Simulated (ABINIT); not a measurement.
# NaCl (Fm-3m): G0W0 in ABINIT against the wavefunction cutoff in GW

How does the gap of NaCl (Fm-3m) converge in the wavefunction cutoff in GW?

Main program and level: ABINIT 10.8.3; PBE and many-body steps on it, plane waves.

The database entry behind the starting cell differs from later determinations by our own check (an axis about 0.4 % short against later determinations), so it need not match the best structure at ambient conditions.

## (1) The structure

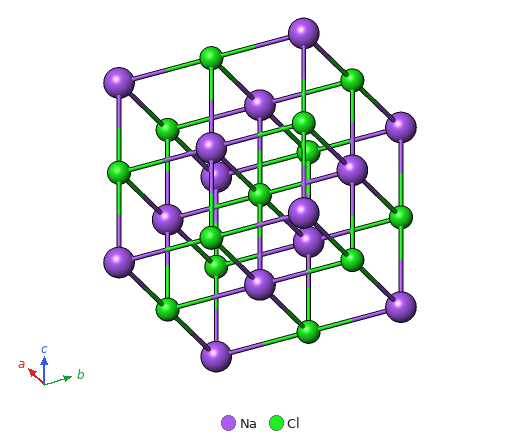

The starting structure, seen from a free direction (sodium purple, chlorine green). This picture shows the conventional cell, with its axes. Some periodic images of atoms are drawn too.

The cell and positions come from the Crystallography Open Database and are kept as given unless a step says otherwise.

## (2) Screening, 4×4×4 mesh, 80 bands, screening to 163.3 eV

This step: ABINIT 10.8.3; RPA screening on PBE, plane waves, norm-conserving pseudopotentials.

The RPA dielectric matrix is built and inverted for each q.

run.abi

```
acell 3*1.0 Angstrom
rprim 
  0.000000000000 2.810000000000 2.810000000000
  2.810000000000 0.000000000000 2.810000000000
  2.810000000000 2.810000000000 0.000000000000
ntypat 2
znucl 11 17
natom 2
typat 1 2
xred 
  0.000000000000 0.000000000000 0.000000000000
  0.500000000000 0.500000000000 0.500000000000
pp_dirpath "pseudos"
pseudos "Na.upf, Cl.upf"
ecut 38
ngkpt 4 4 4
nshiftk 1
shiftk 0 0 0
kptopt 1
chksymbreak 0
istwfk *1
occopt 1
irdwfk 1
optdriver 3
nband 80
ecuteps 6
inclvkb 2
awtr 1
symchi 1
ecutwfn 11.4
indata_prefix "in"
outdata_prefix "out"
tmpdata_prefix "tmp"
```

Launch:

```console
$ OMP_NUM_THREADS=1 mpirun -n 4 abinit run.abi > log
```

The log of the run:

```text
.Version 10.8.3 of ABINIT. v10.8.2 released Aug 2026.

 Symmetries : space group Fm -3 m (#225); Bravais cF (face-center cubic)
[... echo of the input left out ...]
== DATASET  1 ==================================================================
-   mpi_nproc: 4, omp_nthreads: 1 (-1 if OMP is not activated)

--- !DatasetInfo
iteration_state: {dtset: 1, }
dimensions: {natom: 2, nkpt: 8, mband: 80, nsppol: 1, nspinor: 1, nspden: 1, mpw: 568, }
cutoff_energies: {ecut:  11.4, pawecutdg:  -1.0, }
electrons: {nelect:   1.60000000E+01, charge:   0.00000000E+00, occopt:   1.00000000E+00, tsmear:   1.00000000E-02, }

 SCREENING: Calculation of the susceptibility and dielectric matrices

 Based on a program developped by R.W. Godby, V. Olevano, G. Onida, and L. Reining.
 Incorporated in ABINIT by V. Olevano, G.-M. Rignanese, and M. Torrent.
.Using double precision arithmetic ; gwpc =  8

[... cell and pseudopotentials left out ...]
--------------------------------------------------------------------------------

 ==== K-mesh for the wavefunctions ====
 Number of points in the irreducible wedge :     8
[... list of points left out ...]
 Together with 48 symmetry operations and time-reversal symmetry
 yields    64 points in the full Brillouin Zone.

 ==== Q-mesh for the screening function ====
 Number of points in the irreducible wedge :     8
[... list of points left out ...]
 Together with 48 symmetry operations and time-reversal symmetry
 yields    64 points in the full Brillouin Zone.

 setmesh: FFT mesh size selected  =    20x   20x   20
          total number of points  =         8000

 vcoul_init : cutoff-mode = AUXILIARY_FUNCTION
 q-points for optical limit:   1
     1)      0.000010    0.000020    0.000030

- screening: taking advantage of time-reversal symmetry
- Maximum band index for partially occupied states nbvw = 8
- Remaining bands to be divided among processors   nbcw = 72
- Number of bands treated by each node ~18

 Number of electrons calculated from density =   15.6943; Expected =   16.0000
 average of density, n =  0.052408
 r_s =    1.6577
 omega_plasma =   22.0828 [eV]

 calculating chi0 at frequencies [eV] :
  1    0.000000E+00    0.000000E+00
  2    0.000000E+00    2.208279E+01

--------------------------------------------------------------------------------
  q-point number  1        q = ( 0.000000, 0.000000, 0.000000) [r.l.u.]
--------------------------------------------------------------------------------
[... chi0 elements left out ...]
 For q-point:  0.000010 0.000020 0.000030
  dielectric constant =   2.3974
  dielectric constant without local fields =   2.8199

  Average fulfillment of the sum rule on Im[epsilon] for q-point    1 :     55.74  [%]
[... wings left out ...]
  q-point number  2        q = ( 0.250000, 0.000000, 0.000000) [r.l.u.]
--------------------------------------------------------------------------------
[... chi0 elements left out ...]
  Average fulfillment of the sum rule on Im[epsilon] for q-point    2 :     70.52  [%]

 [... 6 further q-points ...]
```

Elapsed: 7.1 s, on 4 MPI ranks of Arm Neoverse V1, shared host; peak memory 0.36 GiB; 28 s of CPU time.

Numbers from this step:

- ε∞ with local fields, on this mesh, along the program's q direction: 2.397
- the same without local fields: 2.820
- plasma frequency: 22.08 eV
- plane waves in the screening matrix: 181

Local fields lower ε∞ by 15 %. On a Γ-centred mesh this coarse the value itself is usually too large, while a short band sum pulls it down.

## (3) 11.4 Ha

This step: G0W0 on PBE, plane waves, norm-conserving pseudopotentials.

Edit run.abi of step 2 so:

```diff
@@ -23,8 +23,15 @@
 irdwfk 1
-optdriver 3
+optdriver 4
 nband 80
+gwcalctyp 0
+ecutsigx 11.4
+symsigma 1
+nkptgw 1
+kptgw 
+  0.0000000000 0.0000000000 0.0000000000
+bdgw 
+  6 12
 ecuteps 6
-inclvkb 2
-awtr 1
-symchi 1
+irdscr 1
+ppmodel 1
 ecutwfn 11.4
```

The log of the run:

```text
.Version 10.8.3 of ABINIT. v10.8.2 released Aug 2026.

 Symmetries : space group Fm -3 m (#225); Bravais cF (face-center cubic)
[... echo of the input left out ...]
== DATASET  1 ==================================================================
-   mpi_nproc: 4, omp_nthreads: 1 (-1 if OMP is not activated)

--- !DatasetInfo
iteration_state: {dtset: 1, }
dimensions: {natom: 2, nkpt: 8, mband: 80, nsppol: 1, nspinor: 1, nspden: 1, mpw: 568, }
cutoff_energies: {ecut:  11.4, pawecutdg:  -1.0, }
electrons: {nelect:   1.60000000E+01, charge:   0.00000000E+00, occopt:   1.00000000E+00, tsmear:   1.00000000E-02, }

 SIGMA: Calculation of the GW corrections

 Based on a program developped by R.W. Godby, V. Olevano, G. Onida, and L. Reining.
 Incorporated in ABINIT by V. Olevano, G.-M. Rignanese, and M. Torrent.
.Using double precision arithmetic ; gwpc =  8

[... cell and pseudopotentials left out ...]
--------------------------------------------------------------------------------

 ==== K-mesh for the wavefunctions ====
 Number of points in the irreducible wedge :     8
[... list of points left out ...]
 Together with 48 symmetry operations and time-reversal symmetry
 yields    64 points in the full Brillouin Zone.

 ==== Q-mesh for screening function ====
 Number of points in the irreducible wedge :     8
[... list of points left out ...]
 Together with 48 symmetry operations and time-reversal symmetry
 yields    64 points in the full Brillouin Zone.

 vcoul_init : cutoff-mode = AUXILIARY_FUNCTION
 q-points for optical limit:   1
     1)      0.000010    0.000020    0.000030
 setmesh: FFT mesh size selected  =    24x   24x   24
          total number of points  =        13824

 Number of electrons calculated from density =   15.6943; Expected =   16.0000
 average of density, n =  0.052408
 r_s =    1.6577
 omega_plasma =   22.0828 [eV]

 === KS Band Gaps ===
  >>>> For spin  1
   Minimum direct gap =   5.1497 [eV], located at k-point      :   0.0000  0.0000  0.0000
   Fundamental gap    =   5.1497 [eV], Top of valence bands at :   0.0000  0.0000  0.0000
                                       Bottom of conduction at :   0.0000  0.0000  0.0000
 SIGMA fundamental parameters:
 PLASMON POLE MODEL  1
 number of plane-waves for SigmaX                  537
 number of plane-waves for SigmaC and W            181
 number of plane-waves for wavefunctions           537
 number of bands                                    80
 number of independent spin polarizations            1
 number of spinorial components                      1
 number of k-points in IBZ                           8
 number of q-points in IBZ                           8
 number of symmetry operations                      48
 number of k-points in BZ                           64
 number of q-points in BZ                           64
 number of frequencies for dSigma/dE                 9
 frequency step for dSigma/dE [eV]                0.25
 number of omega for Sigma on real axis              0
 max omega for Sigma on real axis  [eV]           0.00
 zcut for avoiding poles [eV]                     0.10

 EPSILON^-1 parameters (SCR file):
 dimension of the eps^-1 matrix on file            181
 dimension of the eps^-1 matrix used               181
 number of plane-waves for wavefunctions           537
 number of bands                                    80
 number of q-points in IBZ                           8
 number of frequencies                               2
 number of real frequencies                          1
 number of imag frequencies                          1

 matrix elements of self-energy operator (all in [eV])

 Perturbative Calculation

--- !SelfEnergy_ee
iteration_state: {dtset: 1, }
kpoint     : [   0.000,    0.000,    0.000, ]
spin       : 1
KS_gap     :    5.150
QP_gap     :    8.166
Delta_QP_KS:    3.016
data: !SigmaeeData |
     Band     E0 <VxcDFT>   SigX SigC(E0)      Z dSigC/dE  Sig(E)    E-E0       E
        6  -0.539 -14.463 -18.872   2.052   0.810  -0.235 -16.371  -1.908  -2.447
        7  -0.539 -14.463 -18.872   2.052   0.810  -0.235 -16.371  -1.908  -2.447
        8  -0.539 -14.463 -18.872   2.052   0.810  -0.235 -16.371  -1.908  -2.447
        9   4.611  -8.217  -3.957  -2.979   0.865  -0.156  -7.109   1.108   5.719
       10  10.523  -8.456  -3.598  -3.169   0.864  -0.158  -6.997   1.458  11.982
       11  10.523  -8.456  -3.598  -3.169   0.864  -0.158  -6.997   1.458  11.982
       12  10.523  -8.456  -3.598  -3.169   0.864  -0.158  -6.997   1.458  11.982

== END DATASET(S) ==============================================================
================================================================================

 -outvars: echo values of variables after computation  --------
           etotal      0.0000000000E+00
            nband          80
             nkpt           8
          spgroup         225
 [... the other variables as echoed above ...]

 Calculation completed.
```

Run time: 3.7 s. Hardware: 4 MPI ranks; peak memory 0.37 GiB.

Numbers from this step:

| Property | Result |
| --- | --- |
| G0W0 gap on the points computed | 8.166 eV |
| starting gap on the mesh | 5.150 eV |
| k of the valence top | 0, 0, 0 |
| k of the conduction bottom | 0, 0, 0 |
| Z at the valence top | 0.81 |
| Z at the conduction bottom | 0.865 |
| least direct G0W0 gap on the computed points | 8.166 eV |

## (4) Screening, 4×4×4 mesh, 80 bands, screening to 163.3 eV

This step: RPA screening on PBE, plane waves, norm-conserving pseudopotentials.

Edit run.abi of step 3 so:

```diff
@@ -23,16 +23,9 @@
 irdwfk 1
-optdriver 4
+optdriver 3
 nband 80
-gwcalctyp 0
-ecutsigx 11.4
-symsigma 1
-nkptgw 1
-kptgw 
-  0.0000000000 0.0000000000 0.0000000000
-bdgw 
-  6 12
 ecuteps 6
-irdscr 1
-ppmodel 1
-ecutwfn 11.4
+inclvkb 2
+awtr 1
+symchi 1
+ecutwfn 19
 indata_prefix "in"
```

The log of the run:

```text
.Version 10.8.3 of ABINIT. v10.8.2 released Aug 2026.

 Symmetries : space group Fm -3 m (#225); Bravais cF (face-center cubic)
[... echo of the input left out ...]
== DATASET  1 ==================================================================
-   mpi_nproc: 4, omp_nthreads: 1 (-1 if OMP is not activated)

--- !DatasetInfo
iteration_state: {dtset: 1, }
dimensions: {natom: 2, nkpt: 8, mband: 80, nsppol: 1, nspinor: 1, nspden: 1, mpw: 1243, }
cutoff_energies: {ecut:  19.0, pawecutdg:  -1.0, }
electrons: {nelect:   1.60000000E+01, charge:   0.00000000E+00, occopt:   1.00000000E+00, tsmear:   1.00000000E-02, }

 SCREENING: Calculation of the susceptibility and dielectric matrices

 Based on a program developped by R.W. Godby, V. Olevano, G. Onida, and L. Reining.
 Incorporated in ABINIT by V. Olevano, G.-M. Rignanese, and M. Torrent.
.Using double precision arithmetic ; gwpc =  8

[... cell and pseudopotentials left out ...]
--------------------------------------------------------------------------------

 ==== K-mesh for the wavefunctions ====
 Number of points in the irreducible wedge :     8
[... list of points left out ...]
 Together with 48 symmetry operations and time-reversal symmetry
 yields    64 points in the full Brillouin Zone.

 ==== Q-mesh for the screening function ====
 Number of points in the irreducible wedge :     8
[... list of points left out ...]
 Together with 48 symmetry operations and time-reversal symmetry
 yields    64 points in the full Brillouin Zone.

 setmesh: FFT mesh size selected  =    24x   24x   24
          total number of points  =        13824

 vcoul_init : cutoff-mode = AUXILIARY_FUNCTION
 q-points for optical limit:   1
     1)      0.000010    0.000020    0.000030

- screening: taking advantage of time-reversal symmetry
- Maximum band index for partially occupied states nbvw = 8
- Remaining bands to be divided among processors   nbcw = 72
- Number of bands treated by each node ~18

 Number of electrons calculated from density =   15.9693; Expected =   16.0000
 average of density, n =  0.053326
 r_s =    1.6481
 omega_plasma =   22.2754 [eV]

 calculating chi0 at frequencies [eV] :
  1    0.000000E+00    0.000000E+00
  2    0.000000E+00    2.227543E+01

--------------------------------------------------------------------------------
  q-point number  1        q = ( 0.000000, 0.000000, 0.000000) [r.l.u.]
--------------------------------------------------------------------------------
[... chi0 elements left out ...]
 For q-point:  0.000010 0.000020 0.000030
  dielectric constant =   2.3842
  dielectric constant without local fields =   2.7987

  Average fulfillment of the sum rule on Im[epsilon] for q-point    1 :     55.84  [%]
[... wings left out ...]
  q-point number  2        q = ( 0.250000, 0.000000, 0.000000) [r.l.u.]
--------------------------------------------------------------------------------
[... chi0 elements left out ...]
  Average fulfillment of the sum rule on Im[epsilon] for q-point    2 :     65.36  [%]

 [... 6 further q-points ...]
```

Run time: 11 s. Hardware: 4 MPI ranks; peak memory 0.46 GiB.

This step gave:

```yaml
eps_infinity_with_local_fields_on_this_mesh_along_the_program_s_q_direction: 2.384
the_same_without_local_fields: 2.799
plasma_frequency: 22.28 eV
plane_waves_in_the_screening_matrix: 181
```

## (5) 19 Ha

The self-energy is evaluated for the states that the input lists, and the levels follow from it, in one-shot runs by the linearised quasiparticle equation.

This step: G0W0 on PBE, plane waves, norm-conserving pseudopotentials.

Edit run.abi of step 4 so:

```diff
@@ -23,8 +23,15 @@
 irdwfk 1
-optdriver 3
+optdriver 4
 nband 80
+gwcalctyp 0
+ecutsigx 19
+symsigma 1
+nkptgw 1
+kptgw 
+  0.0000000000 0.0000000000 0.0000000000
+bdgw 
+  6 12
 ecuteps 6
-inclvkb 2
-awtr 1
-symchi 1
+irdscr 1
+ppmodel 1
 ecutwfn 19
```

The log of the run:

```text
.Version 10.8.3 of ABINIT. v10.8.2 released Aug 2026.

 Symmetries : space group Fm -3 m (#225); Bravais cF (face-center cubic)
[... echo of the input left out ...]
== DATASET  1 ==================================================================
-   mpi_nproc: 4, omp_nthreads: 1 (-1 if OMP is not activated)

--- !DatasetInfo
iteration_state: {dtset: 1, }
dimensions: {natom: 2, nkpt: 8, mband: 80, nsppol: 1, nspinor: 1, nspden: 1, mpw: 1243, }
cutoff_energies: {ecut:  19.0, pawecutdg:  -1.0, }
electrons: {nelect:   1.60000000E+01, charge:   0.00000000E+00, occopt:   1.00000000E+00, tsmear:   1.00000000E-02, }

 SIGMA: Calculation of the GW corrections

 Based on a program developped by R.W. Godby, V. Olevano, G. Onida, and L. Reining.
 Incorporated in ABINIT by V. Olevano, G.-M. Rignanese, and M. Torrent.
.Using double precision arithmetic ; gwpc =  8

[... cell and pseudopotentials left out ...]
--------------------------------------------------------------------------------

 ==== K-mesh for the wavefunctions ====
 Number of points in the irreducible wedge :     8
[... list of points left out ...]
 Together with 48 symmetry operations and time-reversal symmetry
 yields    64 points in the full Brillouin Zone.

 ==== Q-mesh for screening function ====
 Number of points in the irreducible wedge :     8
[... list of points left out ...]
 Together with 48 symmetry operations and time-reversal symmetry
 yields    64 points in the full Brillouin Zone.

 vcoul_init : cutoff-mode = AUXILIARY_FUNCTION
 q-points for optical limit:   1
     1)      0.000010    0.000020    0.000030
 setmesh: FFT mesh size selected  =    30x   30x   30
          total number of points  =        27000

 Number of electrons calculated from density =   15.9693; Expected =   16.0000
[...]
number of q-points in BZ                           64
 number of frequencies for dSigma/dE                 9
 frequency step for dSigma/dE [eV]                0.25
 number of omega for Sigma on real axis              0
 max omega for Sigma on real axis  [eV]           0.00
 zcut for avoiding poles [eV]                     0.10

 EPSILON^-1 parameters (SCR file):
 dimension of the eps^-1 matrix on file            181
 dimension of the eps^-1 matrix used               181
 number of plane-waves for wavefunctions          1243
 number of bands                                    80
 number of q-points in IBZ                           8
 number of frequencies                               2
 number of real frequencies                          1
 number of imag frequencies                          1

 matrix elements of self-energy operator (all in [eV])

 Perturbative Calculation

--- !SelfEnergy_ee
iteration_state: {dtset: 1, }
kpoint     : [   0.000,    0.000,    0.000, ]
spin       : 1
KS_gap     :    5.150
QP_gap     :    8.022
Delta_QP_KS:    2.873
data: !SigmaeeData |
     Band     E0 <VxcDFT>   SigX SigC(E0)      Z dSigC/dE  Sig(E)    E-E0       E
        6  -0.539 -14.489 -18.919   2.043   0.812  -0.231 -16.428  -1.939  -2.478
        7  -0.539 -14.489 -18.919   2.043   0.812  -0.231 -16.428  -1.939  -2.478
        8  -0.539 -14.489 -18.919   2.043   0.812  -0.231 -16.428  -1.939  -2.478
        9   4.611  -8.187  -4.128  -2.979   0.865  -0.157  -7.253   0.933   5.544
       10  10.523  -8.398  -3.599  -3.178   0.859  -0.164  -7.005   1.393  11.917
       11  10.523  -8.398  -3.599  -3.178   0.859  -0.164  -7.005   1.393  11.917
       12  10.523  -8.398  -3.599  -3.178   0.859  -0.164  -7.005   1.393  11.917

== END DATASET(S) ==============================================================
================================================================================

 -outvars: echo values of variables after computation  --------
           etotal      0.0000000000E+00
            nband          80
             nkpt           8
          spgroup         225
 [... the other variables as echoed above ...]

 Calculation completed.
```

Elapsed: 3.9 s, on 4 MPI ranks; peak memory 0.43 GiB; 15 s of CPU time.

Numbers from this step:

| Property | Result |
| --- | --- |
| G0W0 gap on the points computed | 8.022 eV |
| starting gap on the mesh | 5.150 eV |
| k of the valence top | 0, 0, 0 |
| k of the conduction bottom | 0, 0, 0 |
| Z at the valence top | 0.812 |
| Z at the conduction bottom | 0.865 |
| least direct G0W0 gap on the computed points | 8.022 eV |

The gap on the mesh goes from 5.15 eV to 8.02 eV, a correction of +2.87 eV.

## (6) Screening, 4×4×4 mesh, 80 bands, screening to 163.3 eV

This step: RPA screening on PBE, plane waves, norm-conserving pseudopotentials.

Edit run.abi of step 5 so:

```diff
@@ -23,16 +23,9 @@
 irdwfk 1
-optdriver 4
+optdriver 3
 nband 80
-gwcalctyp 0
-ecutsigx 19
-symsigma 1
-nkptgw 1
-kptgw 
-  0.0000000000 0.0000000000 0.0000000000
-bdgw 
-  6 12
 ecuteps 6
-irdscr 1
-ppmodel 1
-ecutwfn 19
+inclvkb 2
+awtr 1
+symchi 1
+ecutwfn 28.5
 indata_prefix "in"
```

The log of the run:

```text
.Version 10.8.3 of ABINIT. v10.8.2 released Aug 2026.

 Symmetries : space group Fm -3 m (#225); Bravais cF (face-center cubic)
[... echo of the input left out ...]
== DATASET  1 ==================================================================
-   mpi_nproc: 4, omp_nthreads: 1 (-1 if OMP is not activated)

--- !DatasetInfo
iteration_state: {dtset: 1, }
dimensions: {natom: 2, nkpt: 8, mband: 80, nsppol: 1, nspinor: 1, nspden: 1, mpw: 2200, }
cutoff_energies: {ecut:  28.5, pawecutdg:  -1.0, }
[...]
--------------------------------------------------------------------------------
[... chi0 elements left out ...]
 For q-point:  0.000010 0.000020 0.000030
  dielectric constant =   2.3811
  dielectric constant without local fields =   2.7953

  Average fulfillment of the sum rule on Im[epsilon] for q-point    1 :     56.00  [%]
[... wings left out ...]
  q-point number  2        q = ( 0.250000, 0.000000, 0.000000) [r.l.u.]
--------------------------------------------------------------------------------
[... chi0 elements left out ...]
  Average fulfillment of the sum rule on Im[epsilon] for q-point    2 :     65.38  [%]

 [... 6 further q-points ...]
```

Wall time 10 s (4 MPI ranks); peak memory 0.53 GiB; 40 s of CPU time.

Numbers from this step:

| Quantity | Value |
| --- | --- |
| ε∞ with local fields, on this mesh, along the program's q direction | 2.381 |
| the same without local fields | 2.795 |
| plasma frequency | 22.30 eV |
| plane waves in the screening matrix | 181 |

(Part 1 of 2 ends here.)

[Paths, hosts, dates, memory and timing lines, banners, echoed tables and standing remarks are left out of the program output.]

[Logs are printed without paths, hosts, clocks, repeated set-up lines and the standing remarks that a program may print on its own settings, such as how far it seeks lower states.]

[Runs of the session that timed out or met a known fault of the program may be left out.]

[Hosts, paths, dates, database ids (printed as entryN), source tags and the programs' standing remarks are cut or masked in the printed files.]

[G0W0 gaps are taken among the corrected bands and points alone; a level outside them can change the order at an edge.]

[Where the unnamed code stands beside ABINIT at settings called matched, ABINIT's density can come from a denser mesh and the files from another edition; pairs whose starting gaps differed by over 0.03 eV were left out, so agreement reads better than it is.]
